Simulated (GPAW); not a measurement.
The Se K edge of atom 1 in TiSe2 (P-3m1), with 3 Ti at 2.55 Å (pyramidal, site symmetry 3m), was computed in 2 ways: excited-electron core hole (neutral cell) and no core hole. Program and functional: GPAW, LDA, Gaussian full width 2.33 eV up to 4 eV, rising linearly to 3.5 eV at 25 eV; cells of 3 and 9 atoms (the run without a hole in the smaller).

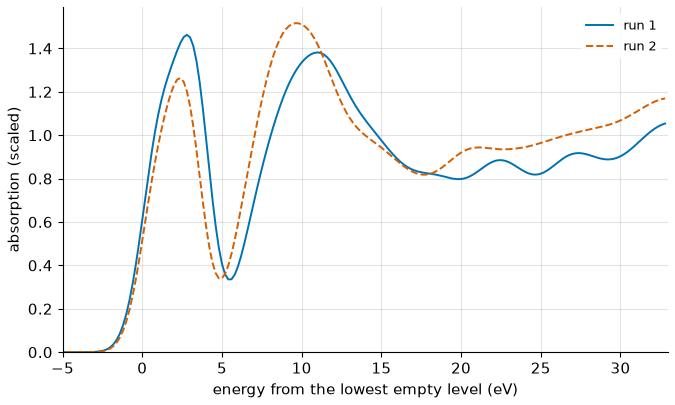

Each run is counted from its own lowest empty level or Fermi level and scaled to a mean of 1 over its first 20 eV.

Q: Which run is which?

Run 1: no core hole (area from −2 to 6 eV 6.3, main maxima 2.8 eV (1.46), 11.0 eV (1.38), 22.4 eV (0.89) and 27.4 eV (0.92)). Run 2: excited-electron core hole (neutral cell) (area from −2 to 6 eV 5.2, main maxima 2.4 eV (1.26) and 9.6 eV (1.52)). With each curve scaled to its own mean, the area from −2 to 6 eV with the hole is 5.2 against 6.3, and the centre of weight from −1 to 20 eV moves by +0.3 eV (first and strongest maxima below 20 eV: 2.8 eV (1.46) and 11.0 eV (1.38) without the hole, 2.4 eV (1.26) and 9.6 eV (1.52) with it): the near-edge weight falls against the higher-lying part.

Run times and hardware (GPAW, LDA, TiSe2, cutoff 430 eV), all on 4 MPI ranks of AMD EPYC 9R14 (Zen 4), shared host:

| run | atoms | k-mesh | spectrum's k-mesh | empty bands | core hole | wall time |
| --- | --- | --- | --- | --- | --- | --- |
| SCF | 3 | 8×8×4 | – | – | – | 6.9 s |
| core-level spectrum | 3 | 11×11×6 | 8×8×5 | 47 | – | 20 s |
| core-level spectrum | 9 | 4×5×5 | 5×5×5 | 134 | XCH | 2.2 min |

[Hosts, paths, dates, database ids (printed as entryN), source tags and the programs' standing remarks are cut or masked in the printed files.]

[Lists of maxima count a maximum above −3 eV only where it reaches 4 % of the highest in the window and stands out from its surroundings by 2 % of it (1.5 % where it reaches 55 %); shoulders and weaker maxima are passed over, and of the rest the first, up to two pre-edge ones and the few strongest are named.]
